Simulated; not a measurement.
# The false plateau in GW convergence: SiO2 (I2_12_12_1)

Aim: vary empty bands and screening cutoff apart and together in G0W0 on SiO2 (I2_12_12_1).

Main program and level: unnamed code; G0W0 on LDA, plane waves, PAW; PAW set soft_1.

## (1) Starting point

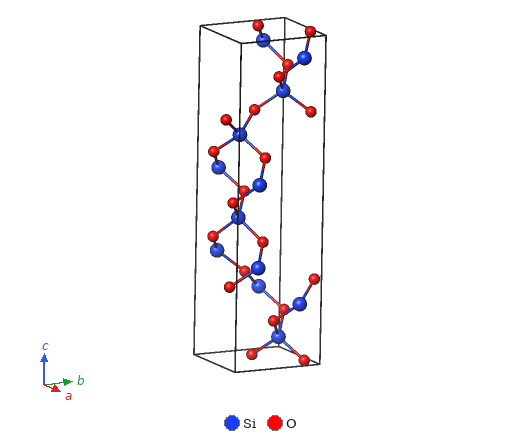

Start, viewed slightly off an axis; silicon blue, oxygen red. This picture shows the conventional cell, with its axes. Some periodic images of atoms are drawn too.

Structure file:

```cif
data_structure
_symmetry_space_group_name_H-M 'I2_12_12_1'
_symmetry_Int_Tables_number 24
_cell_length_a 4.1154
_cell_length_b 4.4201
_cell_length_c 15.5724
_cell_angle_alpha 90.000
_cell_angle_beta 90.000
_cell_angle_gamma 90.000
_cell_volume 283.27
loop_
_atom_site_label
_atom_site_type_symbol
_atom_site_symmetry_multiplicity
_atom_site_Wyckoff_symbol
_atom_site_fract_x
_atom_site_fract_y
_atom_site_fract_z
_atom_site_occupancy
Si1 Si 4 c 0.50000 0.75000 0.81079 1
Si2 Si 4 c 0.00000 0.25000 0.56276 1
O1 O 8 d 0.23953 0.07180 0.62843 1
O2 O 4 a 0.32920 0.50000 0.75000 1
O3 O 4 b 0.25000 0.56295 0.00000 1
```

Geometry: measured cell, ions relaxed with LDA. The runs that relaxed it are not among those shown.

## (2) 113 empty bands, screening to 50 eV

G0W0 replaces the xc potential by the self-energy, built once from these orbitals. Only a window of levels is corrected, while the sums run over the empty bands that the input names. This step takes PAW set soft_1 files.

File input.yaml:

```yaml
crystal:
  lattice:
    - [-2.0577, 2.21005, 7.7862]
    - [2.0577, -2.21005, 7.7862]
    - [2.0577, 2.21005, -7.7862]
  atoms:
    - { symbol: Si, position: [0.5607868973, 0.8107868973, 0.75] }
    - { symbol: Si, position: [0.9392131027, 0.6892131027, 0.25] }
    - { symbol: Si, position: [0.8127622467, 0.0627622467, 0.75] }
    - { symbol: Si, position: [0.6872377533, 0.4372377533, 0.25] }
    - { symbol: O, position: [0.7002343136, 0.367965519, 0.8113341253] }
    - { symbol: O, position: [0.0566313938, 0.8889001883, 0.6886658747] }
    - { symbol: O, position: [0.7997656864, 0.6110998117, 0.6677312054] }
    - { symbol: O, position: [0.4433686062, 0.132034481, 0.8322687946] }
    - { symbol: O, position: [0.25, 0.5792044113, 0.3292044113] }
    - { symbol: O, position: [0.75, 0.9207955887, 0.1707955887] }
    - { symbol: O, position: [0.5629544324, 0.75, 0.3129544324] }
    - { symbol: O, position: [0.9370455676, 0.25, 0.1870455676] }
kpoints:
  mp_grid: { grid: [4, 4, 4] }
hamiltonian:
  xc: lda
  pseudopotentials: { kind: paw, paw: { folder: soft_1 }, xc_functional: pbe }
scf:
  occupations: { method: fixed }
gw:
  n_empty_bands: 113
  ecut_chi: 50
  qp_bands: [v4, c4]
  qp_kpoints: band_edges
  screening: { model: contour_deformation }
```

Started as:

```sh
dft run input.yaml --threads 3 --pin off --max-ram 92160MiB --backend cuda --events-out ev --progress --plain --runs-dir out --devices 1 --max-vram 13GiB
```

Numbers of over 12 decimals in the logs are rounded to 6 here.

Log:

```text
GPUs: using 1 of 1 available (devices: 1).
Engine: dft, x86_64-unknown-linux-gnu
Pseudopotentials: kind: paw
Pseudopotential: Si, paw, valence charge 4, recommended cutoff 420 eV (normal), soft_1/Si.paw
Pseudopotential: O, paw, valence charge 6, recommended cutoff 420 eV (normal), soft_1/O.paw
Functional definition: SPW92
  exchange = slater_x
  correlation = pw_c
device memory: the entry about to start is reckoned to put 4.3 GiB on a device that reports 45.8 GiB free (of which the cap on the GPU budget leaves the run 13.0 GiB)
GPU FFT provider: cuFFT
GPU libraries: cuBLAS 13.8.2, cuFFT 12.4.0, cuSOLVER 12.3.4
Crystal: 12 atoms, lattice volume = 141.635 Å³
Basis set: ecut = 420 eV, 2739 PW (Γ)
Bands: 44, of which v1, the nominal top of the filled ones, is band 32 counted from 1 (31 counted from 0)
Symmetry: 4 space group operations
Space group: I212121 (ITA 24), of the structure as read, at distance tolerance 5.2e-5 Å
k-points: 18 of 64 (time reversal used)
Non-local potential: Si, projectors of the file, l = 0: 2, l = 1: 2, l = 2: 1
Non-local potential: O, projectors of the file, l = 0: 2, l = 1: 2, l = 2: 1
PAW form: soft (Blöchl's): semilocal exchange-correlation on the pseudo side does not see the compensation charge
PAW frozen core: Si, regenerated for the run's functional, and the local potential with it (the file was generated under x = pbe(κ = 0.804, μ = 0.219515), c = pbe(β = 0.066725))
PAW frozen core: O, regenerated for the run's functional, and the local potential with it (the file was generated under x = pbe(κ = 0.804, μ = 0.219515), c = pbe(β = 0.066725))
PAW one-centre angular grid: Si, 110 points (default); XC on 64 Gauss nodes
PAW one-centre angular grid: O, 110 points (default); XC on 64 Gauss nodes
Initial density: superposition of atomic densities (chi_scale 0.1, normalization cell, long waves kept (reshape's long-wave potential 0.04 eV rms))
Initial wavefunctions: pseudopotential atomic-orbital guess
GPU buffer pool allocated for 216000 grid points (all kernels)
GPU transforms: local potential and band sums: pruned to the plane-wave sphere, on 60×60×60
Functional: x = slater, c = lda
SCF iter   1: F=—  HF=-6894.859217 eV  |F-HF|=—  |Δ(HF+E_count)|=         —  Δρ=1.24e-1  dr2=1.94e1  ethr=3.10e-3  ⟨swp⟩=5.0  Hψ=3238  notcnv=0  defer=154
preconditioner: auto → Resta (q_TF=auto, 2.390 Å⁻¹)  ε∞=3.0  [insulator: Δε(μ)=6.776 eV  Ē_g=17.630 eV  n_scr=32 (ndim 8)  ℏωp=25.0 eV  f_vac=0.007  ε∞_Penn≈3.0]
SCF iter   2: F=—  HF=-6889.419193 eV  |F-HF|=—  |Δ(HF+E_count)|=    5.44e0  Δρ=4.37e-2  dr2=1.26e0  ethr=3.10e-3  ⟨swp⟩=3.2  Hψ=1701  notcnv=0  defer=164
SCF iter   3: F=—  HF=-6889.130597 eV  |F-HF|=—  |Δ(HF+E_count)|=   2.89e-1  Δρ=2.05e-2  dr2=3.63e-1  ethr=1.96e-3  ⟨swp⟩=2.0  Hψ=740  notcnv=0  defer=175
SCF iter   4: F=—  HF=-6889.044497 eV  |F-HF|=—  |Δ(HF+E_count)|=   8.61e-2  Δρ=1.67e-3  dr2=2.86e-3  ethr=5.66e-4  ⟨swp⟩=2.8  Hψ=1198  notcnv=0  defer=179
SCF iter   5: F=—  HF=-6889.046127 eV  |F-HF|=—  |Δ(HF+E_count)|=   1.63e-3  Δρ=1.04e-3  dr2=1.09e-3  ethr=4.47e-6  ⟨swp⟩=2.5  Hψ=1327  notcnv=0  defer=180
SCF iter   6: F=—  HF=-6889.045909 eV  |F-HF|=—  |Δ(HF+E_count)|=   2.18e-4  Δρ=2.39e-4  dr2=7.17e-5  ethr=1.71e-6  ⟨swp⟩=2.0  Hψ=1260  notcnv=0  defer=180
SCF iter   7: F=—  HF=-6889.045907 eV  |F-HF|=—  |Δ(HF+E_count)|=   2.66e-6  Δρ=4.80e-5  dr2=3.27e-6  ethr=1.12e-7  ⟨swp⟩=2.0  Hψ=1211  notcnv=0  defer=161
SCF iter   8: F=—  HF=-6889.045908 eV  |F-HF|=—  |Δ(HF+E_count)|=   1.34e-6  Δρ=2.96e-5  dr2=9.11e-7  ethr=5.10e-9  ⟨swp⟩=2.0  Hψ=1158  notcnv=0  defer=163
SCF iter   9: F=-6889.045908 eV  HF=-6889.045908 eV  |F-HF|=1.00e-8  |Δ(HF+E_count)|=   1.53e-7  Δρ=7.36e-6  dr2=6.85e-8  ethr=1.56e-10  ⟨swp⟩=15.2  Hψ=4972  notcnv=0
SCF 1 converged in 9 iterations: F = -6889.045908 eV  dr2 = 6.85e-8
[...]
device memory: the entry about to start is reckoned to put 5.4 GiB on a device that reports 45.7 GiB free (of which the cap on the GPU budget leaves the run 13.0 GiB)
NSCF: frozen V_eff on 18 k-points
[...]
device memory: the entry about to start is reckoned to put 4.3 GiB on a device that reports 44.5 GiB free (of which the cap on the GPU budget leaves the run 13.0 GiB)
NSCF: frozen V_eff on 18 k-points
G₀W₀ screening: q 1/18
[... further progress lines ...]
device memory: the entry about to start is reckoned to put 1.3 GiB on a device that reports 35.8 GiB free (of which the cap on the GPU budget leaves the run 13.0 GiB)
NSCF: frozen V_eff on 1 k-points
device memory: the entry about to start is reckoned to put 1.3 GiB on a device that reports 35.8 GiB free (of which the cap on the GPU budget leaves the run 13.0 GiB)
NSCF: frozen V_eff on 1 k-points
device memory: the entry about to start is reckoned to put 1.3 GiB on a device that reports 35.8 GiB free (of which the cap on the GPU budget leaves the run 13.0 GiB)
NSCF: frozen V_eff on 1 k-points
SCF converged after 9 iterations
Free energy (F): -6889.045908 eV
Harris-Foulkes:  -6889.045908 eV  (|F-HF|=1.00e-8)
Internal energy: -6889.045908 eV  (E = F + TS)
E sigma→0 (E₀):  -6889.045908 eV
Fermi energy:    2.735069 eV
--- Per-component energies (eV) ---
  E_band       = -249.474846
  E_kinetic    = 1546.558152
  E_local      = -3756.016596  (includes V_loc(G=0)·N_el)
  E_nonlocal   = 527.859477
  E_hartree    = 1364.688596
  E_xc         = -792.098015
  E_vxc        = -923.041717  (∫ρ·V_xc dr)
  E_paw        = -3162.530302  (= ΣΔE_a)
  E_vpaw       = -374.216731  (= ΣTr[D̂ρ^β])
  E_aug_tail   = 0.006752  (compensation charges beyond the density's cutoff)
  E_ewald      = -2618.626666
  E_core_change = 1.112695  (= ΣΔE_core)
  E_smearing   = -0.000000  (= −TS)
  E_closure    = -0.000000  (closes the sum)
  Σ components = -6889.045908   (vs F -6889.045908, Δ=0.00e0)
--- Band table (eV; the first three rows and the last of 18) ---
  k-point 0: bands = [... 28 lower, 2.3663, 2.5430, 2.5802, 2.6885, 8.1358, 10.2741, 10.3624, 11.1313, ... 8 higher]
  k-point 1: bands = [... 28 lower, 2.2586, 2.4313, 2.6223, 2.6640, 9.7245, 10.7300, 11.2998, 11.5635, ... 8 higher]
  k-point 2: bands = [... 28 lower, 2.4255, 2.5357, 2.6970, 2.7351, 11.0257, 11.0701, 11.9928, 12.1134, ... 8 higher]
  k-point 17: bands = [... 28 lower, 2.3860, 2.5370, 2.5579, 2.7085, 8.9631, 9.6902, 10.1046, 10.5727, ... 8 higher]
--- G₀W₀: contour deformation, 5 samples at zero and on the imaginary axis and 2 off it, 64 q-points, 113 empty bands' worth ---
  eigenvalues of the whole cell's RPA ε∞ on this k-mesh (on a slab, of 1 + 4πα/V) = 2.3403, 2.6158, 2.6784; static W/v taken at q = 0 is 0.401631
  bands read: the sum over 145 bands ends inside a degenerate multiplet in 1 slot, whose members it reads at an even weight; the widest, k=10: bands 145 to 146 (counted from 1) at 1/2 each
  gw.qp_kpoints: band_edges: 18 of 18 stored k-points solved, in 1 pass; an edge of the gap read off the rows below is read off those points alone
    ik  band        ε_KS         Σx   Σc(E_QP)       V_xc       Z   E_QP_lin       E_QP  E_QP is
     0    29      2.3663   -26.2453     4.6394   -20.3506  0.8085     1.0964     1.1111  root
     0    30      2.5430   -26.4064     4.6081   -20.5536  0.8112     1.2845     1.2983  root
     0    31      2.5802   -26.5544     4.6710   -20.6773  0.8083     1.3606     1.3741  root
     0    32      2.6885   -26.5671     4.6096   -20.7644  0.8103     1.4826     1.4953  root
     0    33      8.1358    -8.9534    -3.5105   -14.1852  0.8630     9.8741     9.8571  root
     0    34     10.2741    -6.1686    -3.5652   -11.7260  0.8621    12.2913    12.2662  root
     0    35     10.3624    -8.2860    -3.6480   -14.1782  0.8496    12.6428    12.6066  root
     0    36     11.1313    -8.3367    -3.6413   -14.0630  0.8534    13.2471    13.2162  root
     1    29      2.2586   -26.3391     4.6411   -20.4734  0.8081     1.0200     1.0339  root
     1    30      2.4313   -26.3749     4.6139   -20.5194  0.8108     1.1759     1.1898  root
     1    31      2.6223   -26.5201     4.6436   -20.6677  0.8094     1.4002     1.4135  root
     1    32      2.6640   -26.6126     4.6481   -20.7643  0.8096     1.4509     1.4639  root
     1    33      9.7245    -9.9237    -3.5692   -15.5409  0.8528    11.8002    11.7723  root
     1    34     10.7300    -8.5140    -3.8181   -14.6372  0.8486    13.0747    13.0350  root
[...]
17    32      2.7085   -26.6686     4.6230   -20.8636  0.8106     1.5141     1.5265  root
    17    33      8.9631    -9.3644    -3.4602   -14.7124  0.8568    10.8733    10.8509  root
    17    34      9.6902    -9.4868    -3.5209   -14.9203  0.8573    11.6258    11.6028  root
    17    35     10.1046    -8.3649    -3.5544   -14.1147  0.8517    12.3328    12.3000  root
    17    36     10.5727    -7.1879    -3.5449   -12.8433  0.8579    12.7121    12.6832  root
```

Wall time 28 s (1 × NVIDIA H100 80GB HBM3 (shared by 6 runs) with 3 threads of AMD EPYC 7R13 (Zen 3), shared host); peak memory 1.2 GiB.

Reading the cycles: dr2 is the Hartree energy of the density residual (eV), the measure of convergence; HF is the Harris–Foulkes estimate of the energy, which meets the free energy F at convergence.

Numbers from this step:

* bands summed: 145
* RPA ε∞ on this mesh (eigenvalues): 2.340, 2.616, 2.678
* plane waves in the screening matrix: 121
* q-points in the mesh: 64
* G0W0 gap on the mesh: 8.293 eV
* k of the valence top: 0, 0, -0.5
* k of the conduction bottom: 0, 0, 0
* starting gap on the mesh: 5.401 eV
* Z at the valence top: 0.8097
* Z at the conduction bottom: 0.8630
* least direct G0W0 gap on the computed points: 8.362 eV

The gap on the mesh goes from 5.40 eV to 8.29 eV, a correction of +2.89 eV. Between the two edge states, bare exchange in place of the xc potential would open the gap by 11.05 eV, and correlation takes back 8.16 eV.

## (3) 590 empty bands, screening to 50 eV

Changes to input.yaml since step 2:

```diff
@@ -26,3 +26,3 @@
 gw:
-  n_empty_bands: 113
+  n_empty_bands: 590
   ecut_chi: 50
```

Log:

```text
GPUs: using 1 of 1 available (devices: 1).
[...]
GPU FFT provider: cuFFT
GPU libraries: cuBLAS 13.8.2, cuFFT 12.4.0, cuSOLVER 12.3.4
Crystal: 12 atoms, lattice volume = 141.635 Å³
Basis set: ecut = 420 eV, 2739 PW (Γ)
Bands: 44, of which v1, the nominal top of the filled ones, is band 32 counted from 1 (31 counted from 0)
Symmetry: 4 space group operations
[...]
k-points: 18 of 64 (time reversal used)
[...]
0    36     11.1313    -8.3367    -3.9650   -14.0630  0.8522    12.9139    12.8926  root
[...]
17    33      8.9631    -9.3644    -3.7579   -14.7124  0.8560    10.5686    10.5532  root
    17    34      9.6902    -9.4868    -3.8313   -14.9203  0.8563    11.3081    11.2925  root
    17    35     10.1046    -8.3649    -3.8748   -14.1147  0.8504    12.0027    11.9796  root
    17    36     10.5727    -7.1879    -3.8791   -12.8433  0.8565    12.3688    12.3490  root
[key lines of the parts left out:]
SCF converged after 9 iterations
Free energy (F): -6889.045908 eV
Fermi energy:    2.735069 eV
```

The job ended after 1.7 min (1 × NVIDIA H100 80GB HBM3 (shared by 6 runs) with 3 threads; peak memory 2 GiB; 3 min of CPU time).

This step gave:

```
bands summed                                 : 622
RPA ε∞ on this mesh (eigenvalues)            : 2.347, 2.622, 2.684
plane waves in the screening matrix          : 121
G0W0 gap on the mesh                         : 8.209 eV
k of the valence top                         : 0, 0, -0.5
k of the conduction bottom                   : 0, 0, 0
starting gap on the mesh                     : 5.401 eV
least direct G0W0 gap on the computed points : 8.276 eV
```

Against the run with 4×4×4 mesh, 113 empty bands, screening to 50 eV, PAW set soft_1 files, the gap moves by −0.08 eV.

## (4) 321 empty bands, screening to 100 eV

Another rung: the empty bands reach about as high as the screening cutoff, so the two stay in balance.

Changes to input.yaml since step 3:

```diff
@@ -26,4 +26,4 @@
 gw:
-  n_empty_bands: 590
-  ecut_chi: 50
+  n_empty_bands: 321
+  ecut_chi: 100
   qp_bands: [v4, c4]
```

Log:

```text
GPUs: using 1 of 1 available (devices: 1).
[...]
GPU FFT provider: cuFFT
GPU libraries: cuBLAS 13.8.2, cuFFT 12.4.0, cuSOLVER 12.3.4
Crystal: 12 atoms, lattice volume = 141.635 Å³
Basis set: ecut = 420 eV, 2739 PW (Γ)
Bands: 44, of which v1, the nominal top of the filled ones, is band 32 counted from 1 (31 counted from 0)
Symmetry: 4 space group operations
[...]
k-points: 18 of 64 (time reversal used)
[...]
0    36     11.1313    -8.3367    -3.8757   -14.0630  0.8478    13.0051    12.9819  root
[...]
17    33      8.9631    -9.3644    -3.6286   -14.7124  0.8508    10.7002    10.6825  root
    17    34      9.6902    -9.4868    -3.6892   -14.9203  0.8512    11.4527    11.4345  root
    17    35     10.1046    -8.3649    -3.8242   -14.1147  0.8458    12.0545    12.0302  root
    17    36     10.5727    -7.1879    -3.8250   -12.8433  0.8530    12.4240    12.4030  root
[key lines of the parts left out:]
SCF converged after 9 iterations
Free energy (F): -6889.045908 eV
Fermi energy:    2.735069 eV
```

It took 70 s on 1 × NVIDIA H100 80GB HBM3 (shared by 6 runs) with 3 threads; peak memory 1.7 GiB; 2.1 min of CPU time.

The G0W0 gap on the mesh is 8.345 eV.

## (5) 1671 empty bands, screening to 100 eV

Changes to input.yaml since step 4:

```diff
@@ -26,3 +26,3 @@
 gw:
-  n_empty_bands: 321
+  n_empty_bands: 1671
   ecut_chi: 100
```

Log:

```text
GPUs: using 1 of 1 available (devices: 1).
[...]
GPU FFT provider: cuFFT
GPU libraries: cuBLAS 13.8.2, cuFFT 12.4.0, cuSOLVER 12.3.4
Crystal: 12 atoms, lattice volume = 141.635 Å³
Basis set: ecut = 420 eV, 2739 PW (Γ)
Bands: 44, of which v1, the nominal top of the filled ones, is band 32 counted from 1 (31 counted from 0)
Symmetry: 4 space group operations
[...]
k-points: 18 of 64 (time reversal used)
[...]
0    36     11.1313    -8.3367    -4.0259   -14.0630  0.8474    12.8511    12.8317  root
[...]
17    33      8.9631    -9.3644    -3.7752   -14.7124  0.8504    10.5505    10.5359  root
    17    34      9.6902    -9.4868    -3.8422   -14.9203  0.8508    11.2965    11.2815  root
    17    35     10.1046    -8.3649    -3.9666   -14.1147  0.8454    11.9085    11.8878  root
    17    36     10.5727    -7.1879    -3.9638   -12.8433  0.8526    12.2820    12.2642  root
[key lines of the parts left out:]
SCF converged after 9 iterations
Free energy (F): -6889.045908 eV
Fermi energy:    2.735069 eV
```

Elapsed: 7.9 min, on 1 × NVIDIA H100 80GB HBM3 (shared by 6 runs) with 3 threads; peak memory 5.2 GiB.

The G0W0 gap on the mesh is 8.360 eV.

## (6) 113 empty bands, screening to 150 eV

Changes to input.yaml since step 5:

```diff
@@ -26,4 +26,4 @@
 gw:
-  n_empty_bands: 1671
-  ecut_chi: 100
+  n_empty_bands: 113
+  ecut_chi: 150
   qp_bands: [v4, c4]
```

Log:

```text
GPUs: using 1 of 1 available (devices: 1).
[...]
GPU FFT provider: cuFFT
GPU libraries: cuBLAS 13.8.2, cuFFT 12.4.0, cuSOLVER 12.3.4
Crystal: 12 atoms, lattice volume = 141.635 Å³
Basis set: ecut = 420 eV, 2739 PW (Γ)
Bands: 44, of which v1, the nominal top of the filled ones, is band 32 counted from 1 (31 counted from 0)
Symmetry: 4 space group operations
[...]
k-points: 18 of 64 (time reversal used)
[...]
0    36     11.1313    -8.3367    -3.5422   -14.0630  0.8480    13.3483    13.3154  root
[...]
17    33      8.9631    -9.3644    -3.3045   -14.7124  0.8501    11.0318    11.0065  root
    17    34      9.6902    -9.4868    -3.3579   -14.9203  0.8504    11.7919    11.7658  root
    17    35     10.1046    -8.3649    -3.4631   -14.1147  0.8470    12.4263    12.3913  root
    17    36     10.5727    -7.1879    -3.4700   -12.8433  0.8545    12.7885    12.7580  root
[key lines of the parts left out:]
SCF converged after 9 iterations
Free energy (F): -6889.045908 eV
Fermi energy:    2.735069 eV
```

It took 23 s on 1 × NVIDIA H100 80GB HBM3 (shared by 6 runs) with 3 threads; peak memory 2.1 GiB; 38 s of CPU time.

The G0W0 gap on the mesh is 8.331 eV.

(Continued in part 2 of 2.)

[Paths, hosts, dates, memory and timing lines, banners, echoed tables and standing remarks are left out of the program output.]

[Logs are printed without paths, hosts, clocks, repeated set-up lines and the standing remarks that a program may print on its own settings, such as how far it seeks lower states.]

[Runs of the session that timed out or met a known fault of the program may be left out.]

[Cells called generated may have been cut or substituted from an entry of the Crystallography Open Database or the Materials Project.]

[Hosts, paths, dates, database ids (printed as entryN), source tags and the programs' standing remarks are cut or masked in the printed files.]
